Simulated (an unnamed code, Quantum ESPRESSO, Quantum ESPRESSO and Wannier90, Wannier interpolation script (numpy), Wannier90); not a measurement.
**Fe4N: intrinsic Hall effects**

Aim: the intrinsic anomalous Hall and Nernst conductivities of Fe4N, and how far they are converged.

Method: PBE, plane waves, spinors with spin–orbit coupling; Wannier interpolation, in Quantum ESPRESSO and Wannier90.

### Step 1. Starting point

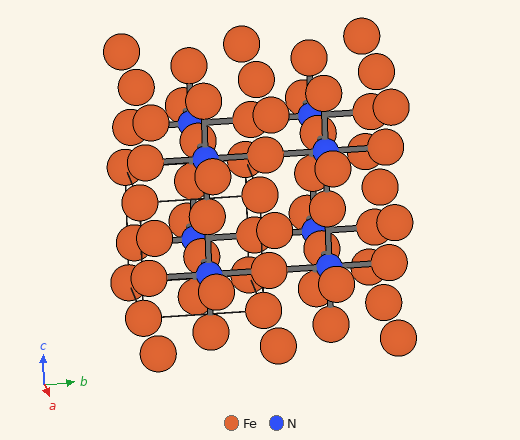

The cell as given, slightly off an axis (iron orange, nitrogen blue). 2×2×2 cells are drawn. Some periodic images of atoms are drawn too.

The cell is taken from the Materials Project. The cell comes from a database of computed structures and need not be a phase that has been made.

### Step 2. Self-consistent run

Anomalous and spin Hall currents need spin–orbit coupling here, so the states are spinors from the start. The run fixes the density and the energy scale for the windows of the Wannier step. With the coupling on, the direction of the moments lowers the symmetry and decides which components may be finite.

Starting order: parallel moments, majority spin along (0.00, 0.00, 1.00).

Contents of scf.in:

```
&control
  calculation = 'scf', prefix = 'w', outdir = './tmp', pseudo_dir = './pseudo'
/
&system
  ibrav = 0, nat = 5, ntyp = 2
  ecutwfc = 77
  occupations = 'smearing', smearing = 'fd', degauss = 0.003675
  nbnd = 115
  noncolin = .true., lspinorb = .true.
  starting_magnetization(1) = 0.262, angle1(1) = 0.0000, angle2(1) = 0.0000
/
&electrons
  conv_thr = 1e-09, mixing_beta = 0.4, mixing_mode = 'plain', electron_maxstep = 100
/
CELL_PARAMETERS angstrom
 3.67367300 0.00000000 0.00000000
 0.00000000 3.67367300 0.00000000
 0.00000000 0.00000000 3.67367300
ATOMIC_SPECIES
 Fe 1.0 Fe.upf
 N 1.0 N.upf
ATOMIC_POSITIONS crystal
 Fe 0.00000000 0.50000000 0.50000000
 Fe 0.50000000 0.50000000 0.00000000
 Fe 0.50000000 0.00000000 0.50000000
 Fe 0.00000000 0.00000000 0.00000000
 N 0.50000000 0.50000000 0.50000000
K_POINTS automatic
 6 6 6 0 0 0
```

The run is started by

```
> OMP_NUM_THREADS=1 mpirun -n 16 pw.x -nk 8 -in scf.in > scf.out
```

The log of the run:

```text
[excerpt: banner, timings and solver notes left out]
Program PWSCF v.7.5 starts
     bravais-lattice index     =            0
     lattice parameter (alat)  =       6.9422  a.u.
     unit-cell volume          =     334.5785 (a.u.)^3
     number of atoms/cell      =            5
     number of atomic types    =            2
     number of electrons       =        69.00
     number of Kohn-Sham states=          115
     kinetic-energy cutoff     =      77.0000  Ry
     charge density cutoff     =     308.0000  Ry
     scf convergence threshold =      1.0E-09
     mixing beta               =       0.4000
     number of iterations used =            8  plain     mixing
     Exchange-correlation= PBE
                           (   1   4   3   4   0   0   0)
     Noncollinear calculation with spin-orbit
     celldm(1)=   6.942236  celldm(2)=   0.000000  celldm(3)=   0.000000
     celldm(4)=   0.000000  celldm(5)=   0.000000  celldm(6)=   0.000000
     crystal axes: (cart. coord. in units of alat)
               a(1) = (   1.000000   0.000000   0.000000 )
               a(2) = (   0.000000   1.000000   0.000000 )
               a(3) = (   0.000000   0.000000   1.000000 )
     reciprocal axes: (cart. coord. in units 2 pi/alat)
               b(1) = (  1.000000  0.000000  0.000000 )
               b(2) = (  0.000000  1.000000  0.000000 )
               b(3) = (  0.000000  0.000000  1.000000 )
     PseudoPot. # 1 for Fe read from file:
     ./pseudo/Fe.upf
     Pseudo is Norm-conserving + core correction, Zval = 16.0
     Generated using ONCVPSP code by D. R. Hamann
     PseudoPot. # 2 for N  read from file:
     ./pseudo/N.upf
     Pseudo is Norm-conserving + core correction, Zval =  5.0
     Generated using ONCVPSP code by D. R. Hamann
     atomic species   valence    mass     pseudopotential
     Fe               16.00     1.00000     Fe( 1.00)
     N                 5.00     1.00000     N ( 1.00)
     16 Sym. Ops., with inversion, found
   Cartesian axes
     site n.     atom                  positions (alat units)
         1        Fe     tau(   1) = (   0.0000000   0.5000000   0.5000000  )
         2        Fe     tau(   2) = (   0.5000000   0.5000000   0.0000000  )
         3        Fe     tau(   3) = (   0.5000000   0.0000000   0.5000000  )
         4        Fe     tau(   4) = (   0.0000000   0.0000000   0.0000000  )
         5        N      tau(   5) = (   0.5000000   0.5000000   0.5000000  )
     number of k points=    40  Fermi-Dirac smearing, width (Ry)=  0.0037
[... cut ...]
    27.2254  28.0298  28.5911  29.2211  29.4777  30.1683  32.6150  32.9793
    35.5051  35.8296  36.7331  36.9023  37.0214  37.2616  37.5179  37.7697
    37.9905  38.2585  38.2988  38.7357  38.9051  39.2105  40.3738  40.4146
    40.6743  40.7485  40.9153
          k =-0.5000-0.5000 0.3333 (  3808 PWs)   bands (ev):
   -69.5210 -69.1985 -69.1985 -69.1978 -66.8482 -66.8482 -66.8475 -66.3248
   -36.3300 -36.1882 -36.0988 -35.9775 -35.8445 -35.7797 -35.5238 -35.5138
   -35.1480 -34.8952 -34.8662 -34.7287 -33.4903 -33.3002 -33.0918 -33.0420
   -32.7399 -32.5498 -32.5228 -32.4887 -32.3439 -32.1691 -32.1673 -31.8100
     2.6119   2.7514   9.9276   9.9353  10.3711  10.5116  10.5146  10.9725
    14.1356  14.9683  14.9716  15.0139  15.3179  16.0072  16.1488  16.2103
    16.2172  16.3276  16.6836  16.6994  16.8619  17.0319  17.0325  17.1915
    17.6673  17.6897  17.7755  17.9837  17.9868  18.0178  18.0611  18.1480
    18.4271  18.4759  18.6293  18.7565  18.9099  18.9653  19.0025  19.2255
    20.4874  20.5008  20.5141  20.6800  20.9249  20.9996  21.1303  21.1937
    21.5725  22.0080  22.0319  22.9222  23.6641  23.7010  25.2211  26.6774
    27.6175  28.3798  29.2174  29.2332  30.1611  30.1779  31.7133  32.0125
    36.8334  36.8386  36.8962  36.9032  37.0244  37.0469  37.8235  38.4054
    38.6114  38.7447  39.0658  39.2431  39.9210  39.9855  40.2620  40.3189
    40.5670  40.6310  40.8372
     the Fermi energy is    19.1060 ev
!    total energy              =   -1023.31088673 Ry
     estimated scf accuracy    <          1.8E-10 Ry
     smearing contrib. (-TS)   =      -0.00330819 Ry
     internal energy E=F+TS    =   -1023.30757854 Ry
     The total energy is F=E-TS. E is the sum of the following terms:
     one-electron contribution =    -416.92501436 Ry
     hartree contribution      =     253.99248962 Ry
     xc contribution           =    -148.76159449 Ry
     ewald contribution        =    -711.61345931 Ry
     total magnetization       =     0.00     0.00     9.30 Bohr mag/cell
     absolute magnetization    =     9.68 Bohr mag/cell
     convergence has been achieved in  18 iterations
     XML data file, charge density, pseudopotentials, collected wavefunctions
     Called by init_run:
     Called by electrons:
     Called by c_bands:
     Called by *egterg:
     Called by h_psi:
                                        0.00s GPU  (     290 calls)
     General routines
     Parallel routines
=------------------------------------------------------------------------------=
   JOB DONE.
=------------------------------------------------------------------------------=
=------------------------------------------------------------------------------=
   JOB DONE.
=------------------------------------------------------------------------------=
```

Run time: 96 s. Hardware: 16 MPI ranks of Arm Neoverse V2, shared host.

Numbers from this step:

```yaml
fermi_energy: 19.11 eV
magnetization: 0, 0, 9.3 μB
absolute_magnetization: 9.68 μB
```

Spin moment in the sphere by atom:

| atom | x (μB) | y (μB) | z (μB) | size |
| --- | --- | --- | --- | --- |
| Fe1 | 0.00 | 0.00 | 1.97 | 1.97 |
| Fe2 | 0.00 | 0.00 | 1.97 | 1.97 |
| Fe3 | 0.00 | 0.00 | 1.97 | 1.97 |
| Fe4 | 0.00 | 0.00 | 2.67 | 2.67 |
| N5 | 0.00 | 0.00 | 0.03 | 0.03 |

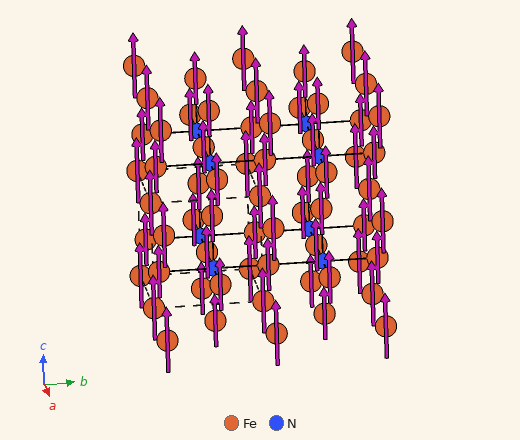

Spin moment in the sphere as arrows, the longest 2.67 μB. 2×2×2 cells are drawn. Some periodic images of atoms are drawn too.

The run ends ferromagnetic, in the typed pattern.

### Step 3. Reference path

A path that lies mostly off the mesh serves as the test of the interpolation.

Contents of bands.in:

```
&control
  calculation = 'bands', prefix = 'w', outdir = './tmp', pseudo_dir = './pseudo', verbosity = 'low'
/
&system
  ibrav = 0, nat = 5, ntyp = 2
  ecutwfc = 77
  occupations = 'smearing', smearing = 'fd', degauss = 0.003675
  nbnd = 115
  noncolin = .true., lspinorb = .true.
  starting_magnetization(1) = 0.262, angle1(1) = 0.0000, angle2(1) = 0.0000
/
&electrons
  conv_thr = 1e-09, mixing_beta = 0.4, mixing_mode = 'plain', electron_maxstep = 100, diago_full_acc = .true.
/
CELL_PARAMETERS angstrom
 3.67367300 0.00000000 0.00000000
 0.00000000 3.67367300 0.00000000
 0.00000000 0.00000000 3.67367300
ATOMIC_SPECIES
 Fe 1.0 Fe.upf
 N 1.0 N.upf
ATOMIC_POSITIONS crystal
 Fe 0.00000000 0.50000000 0.50000000
 Fe 0.50000000 0.50000000 0.00000000
 Fe 0.50000000 0.00000000 0.50000000
 Fe 0.00000000 0.00000000 0.00000000
 N 0.50000000 0.50000000 0.50000000
K_POINTS crystal_b
6
 0.00000000 0.00000000 0.00000000 10
 0.00000000 0.50000000 0.00000000 10
 0.50000000 0.50000000 0.00000000 10
 0.00000000 0.00000000 0.00000000 10
 0.50000000 0.50000000 0.50000000 10
 0.00000000 0.50000000 0.00000000 10
```

The run is started by

```
> OMP_NUM_THREADS=1 mpirun -n 16 pw.x -nk 8 -in bands.in > bands.out
```

The log of the run:

```text
[excerpt: banner, timings and solver notes left out]
[banner, memory and clock lines left out]
     bravais-lattice index     =            0
     lattice parameter (alat)  =       6.9422  a.u.
     unit-cell volume          =     334.5785 (a.u.)^3
     number of atoms/cell      =            5
     number of atomic types    =            2
     number of electrons       =        69.00
     number of Kohn-Sham states=          115
     kinetic-energy cutoff     =      77.0000  Ry
     charge density cutoff     =     308.0000  Ry
     Exchange-correlation= PBE
[...]
18.4185  18.4336  18.4650  18.8815  19.2111  19.2274  19.2303  19.5279
    19.5308  19.9073  20.0863  20.5458  20.5478  20.7879  20.9542  21.3592
    21.9640  22.9227  23.3991  24.2840  25.9881  25.9882  26.9363  26.9365
    28.1844  28.4961  29.1619  29.3508  29.5945  29.5958  30.2451  30.2458
    32.6802  33.4789  33.5010  33.9341  36.0638  36.0639  36.6519  36.7150
    36.7173  37.3249  37.5282  38.1237  40.2128  40.6553  41.0321  41.1528
    41.5787  41.5805  42.0185
     XML data file, pseudopotentials, collected wavefunctions
                                        0.00s GPU  (     259 calls)
                                        0.00s GPU  (     259 calls)
```

Run time: 66 s. Hardware: 16 MPI ranks.

### Step 4. States on the Wannier mesh

This interface needs every point of a uniform mesh, without symmetry, and many empty states for the outer window.

Contents of nscf.in:

```
&control
  calculation = 'nscf', prefix = 'w', outdir = './tmp', pseudo_dir = './pseudo', verbosity = 'low'
/
&system
  ibrav = 0, nat = 5, ntyp = 2
  ecutwfc = 77
  occupations = 'smearing', smearing = 'fd', degauss = 0.003675
  nbnd = 194
  noncolin = .true., lspinorb = .true.
  starting_magnetization(1) = 0.262, angle1(1) = 0.0000, angle2(1) = 0.0000
  nosym = .true., noinv = .true.
/
&electrons
  conv_thr = 1e-09, mixing_beta = 0.4, mixing_mode = 'plain', electron_maxstep = 100, diago_full_acc = .true.
/
CELL_PARAMETERS angstrom
 3.67367300 0.00000000 0.00000000
 0.00000000 3.67367300 0.00000000
 0.00000000 0.00000000 3.67367300
ATOMIC_SPECIES
 Fe 1.0 Fe.upf
 N 1.0 N.upf
ATOMIC_POSITIONS crystal
 Fe 0.00000000 0.50000000 0.50000000
 Fe 0.50000000 0.50000000 0.00000000
 Fe 0.50000000 0.00000000 0.50000000
 Fe 0.00000000 0.00000000 0.00000000
 N 0.50000000 0.50000000 0.50000000
K_POINTS crystal
64
 0.0000000000 0.0000000000 0.0000000000 0.01562500
 0.0000000000 0.0000000000 0.2500000000 0.01562500
 0.0000000000 0.0000000000 0.5000000000 0.01562500
 ... (the rest of the uniform mesh)
```

The run is started by

```
> OMP_NUM_THREADS=1 mpirun -n 16 pw.x -nk 8 -in nscf.in > nscf.out
```

The log of the run:

```text
[excerpt: banner, timings and solver notes left out]
[banner, memory and clock lines left out]
     bravais-lattice index     =            0
     lattice parameter (alat)  =       6.9422  a.u.
     unit-cell volume          =     334.5785 (a.u.)^3
     number of atoms/cell      =            5
     number of atomic types    =            2
     number of electrons       =        69.00
     number of Kohn-Sham states=          194
     kinetic-energy cutoff     =      77.0000  Ry
     charge density cutoff     =     308.0000  Ry
[...]
61.5411  62.0678  63.6346  63.6640  64.1317  64.1626  64.8475  65.3803
    65.5138  65.6766  65.7185  65.8974  66.3918  66.4023  66.4161  66.4325
    66.8544  66.8800  69.4362  69.7869  69.9699  69.9779  70.4129  70.4193
    71.0773  71.0927  71.4264  71.5482  71.9082  71.9199  71.9327  72.4326
    72.8665  72.8714
     the Fermi energy is    19.0966 ev
     (compare with:    19.1060 eV, computed in scf)
     XML data file, pseudopotentials, collected wavefunctions
                                        0.00s GPU  (     392 calls)
                                        0.00s GPU  (     392 calls)
```

It took 3.2 min on 16 MPI ranks.

### Step 5. The interface to Wannier90

Overlaps between neighbouring points give spreads and the position operator; the spin matrices serve the spin current.

Contents of pw2wan.in:

```
&inputpp
  outdir = './tmp', prefix = 'w', seedname = 'w'
  write_mmn = .true., write_amn = .true., write_spn = .true., spn_formatted = .true.
/
```

The run is started by

```
> OMP_NUM_THREADS=1 mpirun -n 16 pw2wannier90.x -in pw2wan.in > pw2wannier90.out
```

The log of the run:

```text
[excerpt: banner, timings and solver notes left out]
[banner, memory and clock lines left out]
     Reading nscf_save data
     ./tmp/w.save/
     IMPORTANT: XC functional enforced from input :
     Exchange-correlation= PBE
                           (   1   4   3   4   0   0   0)
     Any further DFT definition will be discarded
     Please, verify this is what you really want
     Reading collected, re-writing distributed wavefunctions
      Spin CASE ( non-collinear )
  Wannier mode is: standalone
  -----------------
  *** Reading nnkp
  -----------------
[...]
0.000000    0.500000    0.500000  1  1  1    1.000000
[... cut ...]
  *** Compute  A projections
  Number of local k points =       64
  AMN calculated
  ---------------
  *** Compute  M
  ---------------
  Number of local k points =       64
  MMN calculated
  ------------------
  *** Compute  Spin
  ------------------
  Number of local k points =       64
  SPIN calculated
  *** Orbital terms are not computed
  *** SHC terms are not computed
  ----------------
  *** Write bands
  ----------------
  *** Plot info is not printed
  *** Parity info is not printed
  ------------
  *** Stop pp
  ------------
     Internal routines:
     Internal routines:
```

Run time: 34 s. Hardware: 16 MPI ranks.

(Continued in part 2 of 4.)

[Logs and program files are shortened in this print: banners, set-up blocks, solver, clock and traceback lines can be left out without a mark of their own.]

[Logs are printed without paths, hosts, clocks, repeated set-up lines and the standing remarks that a program may print on its own settings, such as how far it seeks lower states.]

[Hosts, paths, dates, database ids (printed as entryN), source tags and the programs' standing remarks are cut or masked in the printed files.]

[Where a cell is said to come from a database of computed structures, the database is the Materials Project.]

[Lattice constants of own cells that a recipe calls measured were typed without a cited source.]
